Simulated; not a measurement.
## Run report: AlSiH₄F, single-point calculation

AlSiH₄F, SMILES F[SiH2][AlH2], computed with RKS PBE-D4/def2-TZVPP.

The geometry is a minimum found at another level. The geometry comes from this level: PBE0-D4/def2-TZVP.

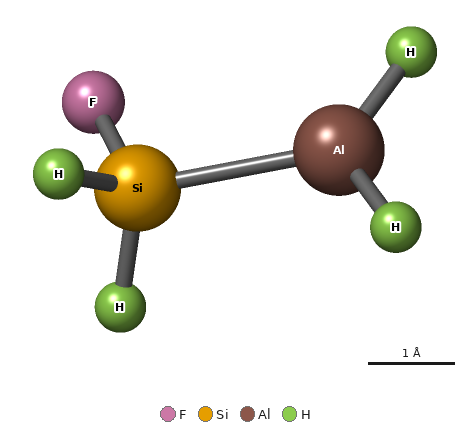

**Figure 1.** The structure (ball-and-stick view, seen at a tilt). Sticks mark near contacts.

## The input
```yaml
crystal:
  periodic: [false, false, false]
  atoms:
    - {symbol: F, position_ang: [-2.202278, 0.190288, 0.049928]}
    - {symbol: Si, position_ang: [-0.796666, -0.209970, -0.632549]}
    - {symbol: Al, position_ang: [1.109117, 0.282299, 0.856138]}
    - {symbol: H, position_ang: [-0.879070, -1.658408, -0.982346]}
    - {symbol: H, position_ang: [-0.711415, 0.534682, -1.922810]}
    - {symbol: H, position_ang: [0.908426, 0.916768, 2.296387]}
    - {symbol: H, position_ang: [2.571876, -0.055647, 0.335252]}
basis:
  gaussian: {orbitals: def2-TZVPP}
hamiltonian: {xc: pbe, dispersion: d4}
```

Machine: 2 threads of Arm Neoverse V2, 23 GiB of memory available, shared host.

Launch command:
```bash
dft run in.yaml --threads 2 --pin off --events-out ev --progress --plain --max-ram 4352MiB
```

## What the program printed
```
Functional definition: PBE
  name "PBE"
  cite "Perdew, Burke & Ernzerhof, Phys. Rev. Lett. 77, 3865 (1996) doi:10.1103/PhysRevLett.77.3865"
  parent pbe
  parameter kappa = 0.804
  parameter beta = 0.06672455060314922
  exchange = pbe_x(kappa = kappa, mu = beta*pi^2/3)
  correlation = pbe_c(beta = beta)
949 factors; their error is unknown
mean field evaluation 1: about -17245.6987 eV, gradient 3.7e1 eV
mean field evaluation 2: about -17240.5043 eV, gradient 7.4e1 eV
mean field evaluation 4: about -17248.3807 eV, gradient 2.1e0 eV
mean field evaluation 8: about -17248.3935 eV, gradient 2.2e-2 eV
mean field evaluation 16: about -17248.3727 eV, gradient 1.0e-5 eV
mean field -17248.37267761 eV, -633.8660045353 hartree, gradient 1.0e-5 eV, S^2 0.000000; 0 other end points of the search recorded, 0 dependent functions left out
reference -17248.37272325 eV, -633.8660062125 hartree; 20, 20 occupied and 151, 151 virtual orbitals, 949 factors
Total energy: -17248.48062519 eV, -633.8699715358 hartree
```

## Key numbers

- outcome: converged
- total energy: −17248.4806 eV
- mean-field energy: −17248.3727 eV
- dispersion energy: −0.1079 eV
- SCF solution under orbital rotations: stable
- wall time: 1.7 s (CPU time 3.2 s)
- peak memory: 0.17 GiB
